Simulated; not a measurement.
# Phonons of BaZn under compression and expansion

BaZn, cubic, space group Pm3̄m (No. 221); a = 3.991 Å. Phonons computed with PBEsol in the unnamed code at this volume V and at 0.97 and 1.03 V.

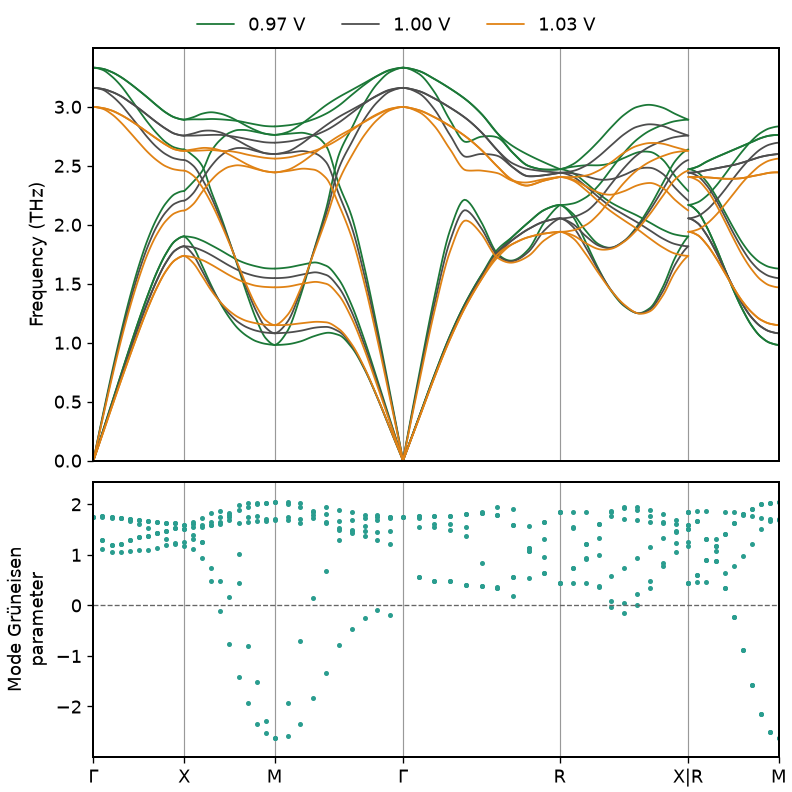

From 97 to 103 % of the volume the highest frequency goes from 3.33 THz to 3.00 THz. Not every branch softens on expansion: branch 1 between M and Γ, about 40 % of the way from M hardens. The lower panel gives the mode Grüneisen parameters, −d ln ω / d ln V, one dot for each branch and wavevector. Their median on this path is 1.52. The lowest, −2.6, is negative: that mode hardens when the crystal expands.

The structure is taken as given: this run doesn't tell whether it is the form that the compound takes at room conditions.

Wall times in the study that this comes from, which may hold more runs than are used here (unnamed code, PBEsol, BaZn, 2 atoms, cutoff 420 eV), all on 4 threads of Arm Neoverse V2, shared host:

| run | k-mesh | q-mesh | runs | wall time |
| --- | --- | --- | --- | --- |
| SCF | 4×4×4 | – | 1 | 0.51 s |
| cell relaxation | 10×10×10 | – | 1 | 5.6 s |
| cell relaxation | 12×12×12 | – | 1 | 3.5 s |
| DFPT phonons | 12×12×12 | – | 1 | 16 s |
| DFPT phonons | 12×12×12 | 4×4×4 | 3 | 7.2 to 7.6 min each |
| SCF | 12×12×12 | – | 2 | 1.7 s each |
